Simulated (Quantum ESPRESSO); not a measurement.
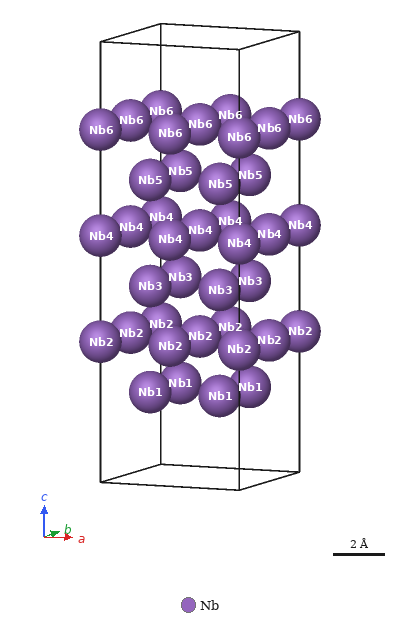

Fig. 1: The input geometry (spheres-only view of the 2 × 2 repeat of the cell, with the vacuum cut short, seen slightly off an axis; atoms are numbered from 1 in the order of the input). An atom can appear more than once, as a periodic image.

Run report: Nb, projected density-of-states run (part 1 of 2)

Nb (slab, 6 atoms in the cell), computed with Kohn-Sham DFT of a periodic cell, PW91, SSSP 1.3 efficiency PBE, no spin polarisation (Quantum ESPRESSO 7.5).

The structure derives from an entry of the Crystallography Open Database.

The input
```
&CONTROL
  calculation = 'scf'
  prefix = 'pwscf'
  outdir = './tmp'
  pseudo_dir = './pseudo'
  tprnfor = .true.
  disk_io = 'low'
/
&SYSTEM
  ibrav = 0
  celldm(1) = 8
  nat = 6
  ntyp = 1
  ecutwfc = 55
  ecutrho = 440
  nbnd = 51
  input_dft = 'pw91'
  occupations = 'smearing'
  smearing = 'mv'
  degauss = 0.00367493
/
&ELECTRONS
  conv_thr = 6d-09
  electron_maxstep = 150
  mixing_beta = 0.3
  mixing_mode = 'local-TF'
  tqr = .true.
/
ATOMIC_SPECIES
Nb    92.9064 Nb.pbe-spn-kjpaw_psl.0.3.0.UPF
CELL_PARAMETERS alat
  0.7065359256767  -0.0000000000000   0.0000000000000
 -0.0000000000000   0.7065359256767   0.0000000000000
  0.0000000000000   0.0000000000000   6.0412182046630
ATOMIC_POSITIONS crystal
Nb     0.5000000000    0.5000000000    0.2932551320
Nb     0.0000000000    0.0000000000    0.3759530792
Nb     0.5000000000    0.5000000000    0.4586510264
Nb     0.0000000000    0.0000000000    0.5413489736
Nb     0.5000000000    0.5000000000    0.6240469208
Nb     0.0000000000    0.0000000000    0.7067448680
K_POINTS automatic
9 9 1 0 0 0
```

File nscf.in
```
&CONTROL
  calculation = 'nscf'
  prefix = 'pwscf'
  outdir = './tmp'
  pseudo_dir = './pseudo'
  disk_io = 'low'
/
&SYSTEM
  ibrav = 0
  celldm(1) = 8
  nat = 6
  ntyp = 1
  ecutwfc = 55
  ecutrho = 440
  nbnd = 51
  input_dft = 'pw91'
  occupations = 'tetrahedra_opt'
/
&ELECTRONS
  conv_thr = 1d-08
  electron_maxstep = 150
  mixing_beta = 0.3
  mixing_mode = 'local-TF'
  tqr = .true.
  startingwfc = 'random'
/
ATOMIC_SPECIES
Nb    92.9064 Nb.pbe-spn-kjpaw_psl.0.3.0.UPF
CELL_PARAMETERS alat
  0.7065359256767  -0.0000000000000   0.0000000000000
 -0.0000000000000   0.7065359256767   0.0000000000000
  0.0000000000000   0.0000000000000   6.0412182046630
ATOMIC_POSITIONS crystal
Nb     0.5000000000    0.5000000000    0.2932551320
Nb     0.0000000000    0.0000000000    0.3759530792
Nb     0.5000000000    0.5000000000    0.4586510264
Nb     0.0000000000    0.0000000000    0.5413489736
Nb     0.5000000000    0.5000000000    0.6240469208
Nb     0.0000000000    0.0000000000    0.7067448680
K_POINTS automatic
14 14 2 0 0 0
```

File projwfc.in
```
&PROJWFC
  prefix = 'pwscf'
  outdir = './tmp'
  filpdos = 'p'
  Emin = -8
  Emax = 17
  DeltaE = 0.05
/
```

Hardware: 2 threads of Arm Neoverse V2, 24 GiB of memory available, shared host.

Run as:
```bash
OMP_NUM_THREADS=1 mpirun -n 2 pw.x -nk 2 -in pw.in > pw.out
OMP_NUM_THREADS=1 mpirun -n 2 pw.x -nk 2 -in nscf.in > nscf.out
OMP_NUM_THREADS=1 mpirun -n 1 projwfc.x -in projwfc.in > projwfc.out
```

What the program printed
```
This program is part of the open-source Quantum ESPRESSO suite
     for quantum simulation of materials; please cite
         "P. Giannozzi et al., J. Phys.:Condens. Matter 21 395502 (2009);
         "P. Giannozzi et al., J. Phys.:Condens. Matter 29 465901 (2017);
         "P. Giannozzi et al., J. Chem. Phys. 152 154105 (2020);
          URL
     in publications or presentations arising from this work. More details at

     file Nb.pbe-spn-kjpaw_psl.0.3.0.UPF: wavefunction(s)  4S 4P renormalized

     IMPORTANT: XC functional enforced from input :
     Exchange-correlation= PW91
                           (   1   4   2   2   0   0   0)
     Any further DFT definition will be discarded
     Please, verify this is what you really want

     Message from routine setup:
     using ibrav=0 with symmetry is DISCOURAGED, use correct ibrav instead

     K-points division:     npool     =       2
     Subspace diagonalization in iterative solution of the eigenvalue problem:
     a serial algorithm will be used

     G-vector sticks info
     --------------------
     sticks:   dense  smooth     PW     G-vecs:    dense   smooth      PW
     Sum        1117     561    177               240567    85045   14013

     Using Slab Decomposition

     bravais-lattice index     =            0
     lattice parameter (alat)  =       8.0000  a.u.
     unit-cell volume          =    1544.0558 (a.u.)^3
     number of atoms/cell      =            6
     number of atomic types    =            1
     number of electrons       =        78.00
     number of Kohn-Sham states=           51
     kinetic-energy cutoff     =      55.0000  Ry
     charge density cutoff     =     440.0000  Ry
     scf convergence threshold =      6.0E-09
     mixing beta               =       0.3000
     number of iterations used =            8  local-TF  mixing
     Exchange-correlation= PW91
                           (   1   4   2   2   0   0   0)

     celldm(1)=   8.000000  celldm(2)=   0.000000  celldm(3)=   0.000000
     celldm(4)=   0.000000  celldm(5)=   0.000000  celldm(6)=   0.000000

     crystal axes: (cart. coord. in units of alat)
               a(1) = (   0.706536  -0.000000   0.000000 )
               a(2) = (  -0.000000   0.706536   0.000000 )
               a(3) = (   0.000000   0.000000   6.041218 )

     reciprocal axes: (cart. coord. in units 2 pi/alat)
               b(1) = (  1.415356  0.000000 -0.000000 )
               b(2) = (  0.000000  1.415356 -0.000000 )
               b(3) = ( -0.000000 -0.000000  0.165530 )

     PseudoPot. # 1 for Nb read from file:
     Nb.pbe-spn-kjpaw_psl.0.3.0.UPF
     Pseudo is Projector augmented-wave + core cor, Zval = 13.0
     Generated using "atomic" code by A. Dal Corso  v.5.0.99 svn rev. 10869
     Shape of augmentation charge: PSQ
     Using radial grid of 1227 points,  6 beta functions with:
                l(1) =   0
                l(2) =   0
                l(3) =   1
                l(4) =   1
                l(5) =   2
                l(6) =   2
     Q(r) pseudized with 0 coefficients

     atomic species   valence    mass     pseudopotential
     Nb               13.00    92.90640     Nb( 1.00)

     16 Sym. Ops., with inversion, found ( 8 have fractional translation)

   Cartesian axes

     site n.     atom                  positions (alat units)
         1        Nb     tau(   1) = (   0.3532680   0.3532680   1.7716182  )
         2        Nb     tau(   2) = (   0.0000000   0.0000000   2.2712146  )
         3        Nb     tau(   3) = (   0.3532680   0.3532680   2.7708109  )
         4        Nb     tau(   4) = (   0.0000000   0.0000000   3.2704073  )
         5        Nb     tau(   5) = (   0.3532680   0.3532680   3.7700036  )
         6        Nb     tau(   6) = (   0.0000000   0.0000000   4.2696000  )

     number of k points=    15  Marzari-Vanderbilt smearing, width (Ry)=  0.0037
                       cart. coord. in units 2pi/alat
        k(    1) = (   0.0000000   0.0000000   0.0000000), wk =   0.0246914
        k(    2) = (   0.0000000   0.1572618   0.0000000), wk =   0.0987654
        k(    3) = (   0.0000000   0.3145236   0.0000000), wk =   0.0987654
        k(    4) = (   0.0000000   0.4717854   0.0000000), wk =   0.0987654
        k(    5) = (   0.0000000   0.6290472   0.0000000), wk =   0.0987654
        k(    6) = (   0.1572618   0.1572618   0.0000000), wk =   0.0987654
        k(    7) = (   0.1572618   0.3145236   0.0000000), wk =   0.1975309
        k(    8) = (   0.1572618   0.4717854   0.0000000), wk =   0.1975309
        k(    9) = (   0.1572618   0.6290472   0.0000000), wk =   0.1975309
        k(   10) = (   0.3145236   0.3145236   0.0000000), wk =   0.0987654
        k(   11) = (   0.3145236   0.4717854   0.0000000), wk =   0.1975309
        k(   12) = (   0.3145236   0.6290472   0.0000000), wk =   0.1975309
        k(   13) = (   0.4717854   0.4717854   0.0000000), wk =   0.0987654
        k(   14) = (   0.4717854   0.6290472   0.0000000), wk =   0.1975309
        k(   15) = (   0.6290472   0.6290472   0.0000000), wk =   0.0987654

     Dense  grid:   240567 G-vectors     FFT dimensions: (  40,  40, 324)

     Smooth grid:    85045 G-vectors     FFT dimensions: (  30,  30, 240)
     Real space treatment of Q(r)

     Check: negative core charge=   -0.000001

     Initializing real-space augmentation for DENSE grid

     Initial potential from superposition of free atoms

     starting charge      77.9873, renormalised to      78.0000

     negative rho (up, down):  1.133E-04 0.000E+00
     Starting wfcs are   60 randomized atomic wfcs
     Checking if some PAW data can be deallocated...

     Self-consistent Calculation

     iteration #  1     ecut=    55.00 Ry     beta= 0.30
     Davidson diagonalization with overlap
     ethr =  1.00E-02,  avg # of iterations =  2.7

     negative rho (up, down):  4.856E-08 0.000E+00

     total energy              =   -2013.53288683 Ry
     estimated scf accuracy    <       8.75104822 Ry

     iteration #  2     ecut=    55.00 Ry     beta= 0.30
     Davidson diagonalization with overlap
     ethr =  1.00E-02,  avg # of iterations =  1.0

     total energy              =   -2013.45888261 Ry
     estimated scf accuracy    <       1.75781405 Ry

     iteration #  3     ecut=    55.00 Ry     beta= 0.30
     Davidson diagonalization with overlap
     ethr =  2.25E-03,  avg # of iterations =  1.0

     total energy              =   -2013.41640144 Ry
     estimated scf accuracy    <       0.25404112 Ry

     iteration #  4     ecut=    55.00 Ry     beta= 0.30
     Davidson diagonalization with overlap
     ethr =  3.26E-04,  avg # of iterations =  3.2

     total energy              =   -2013.42979539 Ry
     estimated scf accuracy    <       0.03666267 Ry

     iteration #  5     ecut=    55.00 Ry     beta= 0.30
     Davidson diagonalization with overlap
     ethr =  4.70E-05,  avg # of iterations =  7.7

     total energy              =   -2013.43618956 Ry
     estimated scf accuracy    <       0.00987092 Ry

     iteration #  6     ecut=    55.00 Ry     beta= 0.30
     Davidson diagonalization with overlap
     ethr =  1.27E-05,  avg # of iterations =  4.1

     total energy              =   -2013.43778104 Ry
     estimated scf accuracy    <       0.02383355 Ry

     iteration #  7     ecut=    55.00 Ry     beta= 0.30
     Davidson diagonalization with overlap
     ethr =  1.27E-05,  avg # of iterations =  1.0

     total energy              =   -2013.43645938 Ry
     estimated scf accuracy    <       0.01139684 Ry

     iteration #  8     ecut=    55.00 Ry     beta= 0.30
     Davidson diagonalization with overlap
     ethr =  1.27E-05,  avg # of iterations =  1.1

     total energy              =   -2013.43577492 Ry
     estimated scf accuracy    <       0.00387196 Ry

     iteration #  9     ecut=    55.00 Ry     beta= 0.30
     Davidson diagonalization with overlap
     ethr =  4.96E-06,  avg # of iterations =  3.7

     negative rho (up, down):  2.067E-06 0.000E+00

     total energy              =   -2013.43569832 Ry
     estimated scf accuracy    <       0.00439728 Ry

     iteration # 10     ecut=    55.00 Ry     beta= 0.30
     Davidson diagonalization with overlap
     ethr =  4.96E-06,  avg # of iterations =  1.9

     negative rho (up, down):  1.911E-03 0.000E+00

     total energy              =   -2013.43590687 Ry
     estimated scf accuracy    <       0.00195059 Ry

     iteration # 11     ecut=    55.00 Ry     beta= 0.30
     Davidson diagonalization with overlap
     ethr =  2.50E-06,  avg # of iterations =  1.8

     negative rho (up, down):  1.741E-03 0.000E+00

     total energy              =   -2013.43603642 Ry
     estimated scf accuracy    <       0.00021124 Ry

     iteration # 12     ecut=    55.00 Ry     beta= 0.30
     Davidson diagonalization with overlap
     ethr =  2.71E-07,  avg # of iterations =  4.0

     negative rho (up, down):  8.278E-04 0.000E+00

     total energy              =   -2013.43602545 Ry
     estimated scf accuracy    <       0.00019541 Ry

     iteration # 13     ecut=    55.00 Ry     beta= 0.30
     Davidson diagonalization with overlap
     ethr =  2.51E-07,  avg # of iterations =  2.3

     negative rho (up, down):  1.039E-04 0.000E+00

     total energy              =   -2013.43609485 Ry
     estimated scf accuracy    <       0.00001183 Ry

     iteration # 14     ecut=    55.00 Ry     beta= 0.30
     Davidson diagonalization with overlap
     ethr =  1.52E-08,  avg # of iterations =  4.6

     negative rho (up, down):  1.008E-04 0.000E+00

     total energy              =   -2013.43609967 Ry
     estimated scf accuracy    <       0.00000261 Ry

     iteration # 15     ecut=    55.00 Ry     beta= 0.30
     Davidson diagonalization with overlap
     ethr =  3.35E-09,  avg # of iterations =  2.0

     negative rho (up, down):  1.131E-04 0.000E+00

     total energy              =   -2013.43610007 Ry
     estimated scf accuracy    <       0.00000047 Ry

     iteration # 16     ecut=    55.00 Ry     beta= 0.30
     Davidson diagonalization with overlap
     ethr =  6.06E-10,  avg # of iterations =  4.8

     negative rho (up, down):  1.214E-04 0.000E+00

     total energy              =   -2013.43610018 Ry
     estimated scf accuracy    <       0.00000054 Ry

     iteration # 17     ecut=    55.00 Ry     beta= 0.30
     Davidson diagonalization with overlap
     ethr =  6.06E-10,  avg # of iterations =  2.2

     negative rho (up, down):  1.217E-04 0.000E+00

     total energy              =   -2013.43609975 Ry
     estimated scf accuracy    <          9.5E-09 Ry

     iteration # 18     ecut=    55.00 Ry     beta= 0.30
     Davidson diagonalization with overlap
     ethr =  1.21E-11,  avg # of iterations =  5.3

     negative rho (up, down):  1.266E-04 0.000E+00

     total energy              =   -2013.43609985 Ry
     estimated scf accuracy    <       0.00000001 Ry

     iteration # 19     ecut=    55.00 Ry     beta= 0.30
     Davidson diagonalization with overlap
     ethr =  1.21E-11,  avg # of iterations =  3.7

     negative rho (up, down):  1.283E-04 0.000E+00

     total energy              =   -2013.43609982 Ry
     estimated scf accuracy    <       0.00000002 Ry

     iteration # 20     ecut=    55.00 Ry     beta= 0.30
     Davidson diagonalization with overlap
     ethr =  1.21E-11,  avg # of iterations =  2.7

     negative rho (up, down):  1.282E-04 0.000E+00

     End of self-consistent calculation

          k = 0.0000 0.0000 0.0000 ( 10635 PWs)   bands (ev):
```

Cost: the Quantum ESPRESSO run behind this (6 atoms in its input) took 16 min of wall time on 2 MPI ranks of Arm Neoverse V2. The machine was shared, so the time is rough.
